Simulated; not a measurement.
# Band gap of SnSe2 (layers cut from the bulk crystal) from density functionals to GW, part 2 of 2

Which level of theory is worth its cost for the gap of SnSe2 (layers cut from the bulk crystal)?

Density functionals, hybrids and G0W0, plane waves, PAW. Known limits of the many-body steps: not at the basis limit; coarse mesh for a sheet; no spin-orbit coupling.

So far. Step 3 (PBE+SOC on the 6×6×1 mesh): The gap stands −0.02 eV against PBE. Step 4 (HSE06 on the 6×6×1 mesh): The gap stands +0.63 eV against PBE.

In doubt: masses and optical values from hybrid runs of this build are listed as unsure (step 6), which bears on the screening that GW takes from such a start.

### Step 5. G0W0@PBE, 6×6×1 mesh, 812 empty bands, screening to 65 eV, PAW set soft_1 files

Now the one-shot GW correction: screening in the RPA, then the self-energy of the levels asked for. This step takes PAW set soft_1 files.

This step: G0W0 on PBE, plane waves, PAW; PAW set soft_1.

Input file input.yaml:

```yaml
crystal:
  lattice:
    - [3.8397906219, 0.0, 0.0]
    - [-1.9198953109, 3.3253562237, 0.0]
    - [0.0, 0.0, 53.5]
  atoms:
    - { symbol: Se, position: [0.3333333333, 0.6666666667, 0.3582045063] }
    - { symbol: Sn, position: [0.0, 0.0, 0.3879861572] }
    - { symbol: Se, position: [0.6666666667, 0.3333333333, 0.4177714918] }
    - { symbol: Se, position: [0.3333333333, 0.6666666667, 0.4702486974] }
    - { symbol: Sn, position: [0.0, 0.0, 0.5] }
    - { symbol: Se, position: [0.6666666667, 0.3333333333, 0.5297513026] }
    - { symbol: Se, position: [0.3333333333, 0.6666666667, 0.5822285082] }
    - { symbol: Sn, position: [0.0, 0.0, 0.6120138428] }
    - { symbol: Se, position: [0.6666666667, 0.3333333333, 0.6417954937] }
  periodic: [true, true, false]
kpoints:
  mp_grid: { grid: [6, 6, 1] }
hamiltonian:
  xc: pbe
  pseudopotentials: { kind: paw, paw: { folder: soft_1 } }
scf:
  occupations: { method: fixed }
  convergence: { dr2_threshold: 1.0e-10 }
gw:
  n_empty_bands: 812
  ecut_chi: 65.0
  qp_bands: [v3, c3]
  qp_kpoints: band_edges
  screening: { model: contour_deformation }
```

Run with:

```
> dft run input.yaml --threads 2 --pin off --max-ram 92160MiB --backend cuda --events-out ev --progress --plain --runs-dir out --devices 1 --max-vram 13GiB
```

Numbers of over 12 decimals in the logs are rounded to 6 here.

The log of the run:

```text
GPUs: using 1 of 1 available (devices: 1).
[...]
GPU FFT provider: cuFFT
GPU libraries: cuBLAS 13.8.2, cuFFT 12.4.0, cuSOLVER 12.3.4
Crystal: 9 atoms, lattice volume = 683.124 Å³
Basis set: ecut = 420 eV, 13319 PW (Γ)
Bands: 83, of which v1, the nominal top of the filled ones, is band 69 counted from 1 (68 counted from 0)
Symmetry: 12 space group operations
[...]
k-points: 7 of 36
[...]
1    68     -6.0063   -17.2616     1.7874   -15.2235  0.7198    -6.2593    -6.2570  root
[...]
6    69     -6.3422   -17.1606     1.9143   -14.9647  0.7091    -6.6278    -6.6238  root
     6    70     -4.7628   -10.7927    -2.8551   -13.9923  0.7406    -4.4150    -4.4184  root
     6    71     -4.2441   -11.1236    -3.0983   -14.6473  0.7246    -3.8111    -3.8187  root
     6    72     -3.7310   -11.6706    -3.4083   -15.5452  0.7080    -3.2525    -3.2647  root
[key lines of the parts left out:]
SCF converged after 13 iterations
Free energy (F): -50890.301948 eV
Fermi energy:    -5.929191 eV
```

The job ended after 1.9 min (1 × NVIDIA H100 80GB HBM3 (shared by 6 runs) with 2 threads of AMD EPYC 7R13 (Zen 3), shared host; peak memory 3.6 GiB).

Numbers from this step:

```yaml
bands_summed: 881
plane_waves_in_the_screening_matrix: 881
g0w0_gap_on_the_mesh: 1.227 eV
k_of_the_valence_top: 0, 0.1667, 0
k_of_the_conduction_bottom: 0, -0.5, 0
starting_gap_on_the_mesh: 0.6861 eV
least_direct_g0w0_gap_on_the_computed_points: 1.499 eV
```

The gap on the mesh goes from 0.69 eV to 1.23 eV, a correction of +0.54 eV. Between the two edge states, bare exchange in place of the xc potential would open the gap by 4.82 eV, and correlation takes back 4.28 eV. The start differs from the 0.64 eV found before because this mesh misses an edge.

### Step 6. G0W0@HSE06, 6×6×1 mesh, 377 empty bands, screening to 39 eV, PAW set soft_1 files

The same correction from a different start measures what one shot leaves open. Bands and cutoff are not those of the step before, so part of the change comes from them.

This step: G0W0 on HSE06, plane waves, PAW; PAW set soft_1.

input.yaml, as its differences from that of step 5:

```diff
@@ -19,3 +19,3 @@
 hamiltonian:
-  xc: pbe
+  xc: hse06
   pseudopotentials: { kind: paw, paw: { folder: soft_1 } }
@@ -23,6 +23,5 @@
   occupations: { method: fixed }
-  convergence: { dr2_threshold: 1.0e-10 }
 gw:
-  n_empty_bands: 812
-  ecut_chi: 65.0
+  n_empty_bands: 377
+  ecut_chi: 39
   qp_bands: [v3, c3]
```

The log of the run:

```text
GPUs: using 1 of 1 available (devices: 1).
[...]
GPU FFT provider: cuFFT
GPU libraries: cuBLAS 13.8.2, cuFFT 12.4.0, cuSOLVER 12.3.4
Crystal: 9 atoms, lattice volume = 683.124 Å³
Basis set: ecut = 420 eV, 13319 PW (Γ)
Bands: 83, of which v1, the nominal top of the filled ones, is band 69 counted from 1 (68 counted from 0)
Symmetry: 12 space group operations
[...]
k-points: 7 of 36
[...]
1    67     -6.5837   -17.4371     1.8459   -15.8671  0.7610    -6.3093    -6.3079  root
     1    68     -6.5637   -17.3263     1.9272   -15.7120  0.7652    -6.2526    -6.2508  root
[...]
6    69     -6.9290   -17.1943     1.9956   -15.4710  0.7581    -6.6583    -6.6567  root
     6    70     -4.6295   -10.4219    -2.6109   -13.6262  0.7839    -4.0301    -4.0360  root
     6    71     -4.0574   -10.7720    -2.7762   -14.2164  0.7729    -3.3787    -3.3892  root
     6    72     -3.4820   -11.3550    -3.0159   -15.0731  0.7613    -2.7627    -2.7797  root
[key lines of the parts left out:]
Free energy (F): -50911.636851 eV
Fermi energy:    -6.459891 eV
```

It took 5.1 min on 1 × NVIDIA H100 80GB HBM3 (shared by 6 runs) with 2 threads; peak memory 3.9 GiB; 5.8 min of CPU time.

This step gave:

```
bands summed                                 : 446
plane waves in the screening matrix          : 313
G0W0 gap on the mesh                         : 1.591 eV
k of the valence top                         : 0, 0.1667, 0
k of the conduction bottom                   : 0, -0.5, 0
starting gap on the mesh                     : 1.298 eV
least direct G0W0 gap on the computed points : 1.890 eV
```

Against the run with 6×6×1 mesh, 812 empty bands, screening to 65 eV, PAW set soft_1 files on PBE, the gap moves by +0.36 eV, while the start moved by +0.61 eV.

### Step 7. Gap and cost by level

Times are wall times on 1 × NVIDIA H100 80GB HBM3 (shared by 6 runs) with 2 threads of AMD EPYC 7R13 (Zen 3), shared host, good to a factor of about two. G0W0 rows are gaps on the mesh, lowered by the amount that the mesh misses the start's edges, a rough step that assumes the same correction there, and left as they are where G0W0 moved an edge. Each GW time includes its own self-consistent start, and the row with a band path holds that path's cost.

```csv
level,mesh,"empty bands, cutoff",gap (eV),least direct gap (eV),time
PBE,6×6×1,-,0.64,0.93,12 s
PBE+SOC,6×6×1,-,0.63,0.94,15 s
HSE06,6×6×1,-,1.27,1.56,2 min
G0W0@PBE,6×6×1,"812, 65 eV",1.19,-,1.9 min
G0W0@HSE06,6×6×1,"377, 39 eV",1.56,-,5.1 min
```

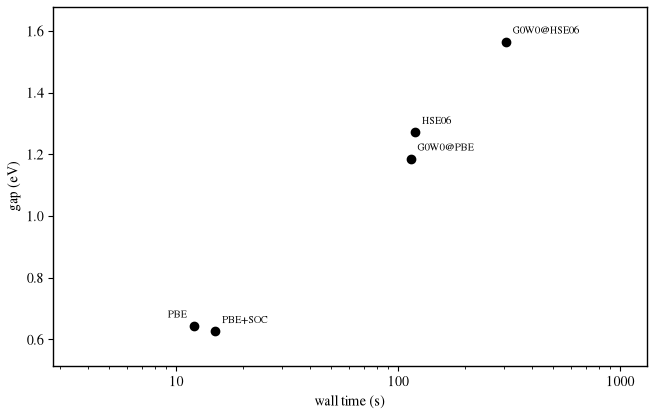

Gap against wall time for each level.

### Step 8. What came out

| Quantity | Value |
| --- | --- |
| PBE | 0.64 eV |
| PBE+SOC | 0.63 eV |
| HSE06 | 1.27 eV |
| G0W0@PBE | 1.19 eV (881 bands) |
| G0W0@HSE06 | 1.56 eV (446 bands) |
| how G0W0 is read | gap on the mesh, lowered by the amount that the mesh misses the start's edges, a rough step that assumes the same correction there |
| known limits | not at the basis limit; coarse mesh for a sheet; no spin-orbit coupling |

The lowest rung within 0.25 eV of G0W0@PBE is HSE06 (1.27 eV), though that yardstick moves with the start of G0W0. Of the functionals, HSE06 lies nearest G0W0@PBE (+0.09 eV). The G0W0 values span 0.38 eV over their starting points, which themselves span 0.63 eV; the highest and lowest are at different counts of bands, so the spread is not like for like. Spin-orbit coupling changes the PBE gap by −0.02 eV; only rows marked SOC hold it. The G0W0 rows differ in bands and cutoff, so their differences hold a basis part of either sign. Bands and cutoff are finite, so the gap is not at the basis limit. The miss can reach some tenths of an eV and take either sign; the mesh is an error of its own. Mesh or cutoff lie under what a gap needs, so these runs test behaviour and cost; their gaps are not to be quoted. The mesh in the plane is coarse for a sheet; gap and any exciton binding can still move on denser ones.

[Paths, hosts, dates, memory and timing lines, banners, echoed tables and standing remarks are left out of the program output.]

[Logs are printed without paths, hosts, clocks, repeated set-up lines and the standing remarks that a program may print on its own settings, such as how far it seeks lower states.]

[Runs of the session that timed out or met a known fault of the program may be left out.]

[Cells called generated may have been cut or substituted from an entry of the Crystallography Open Database or the Materials Project.]

[Hosts, paths, dates, database ids (printed as entryN), source tags and the programs' standing remarks are cut or masked in the printed files.]
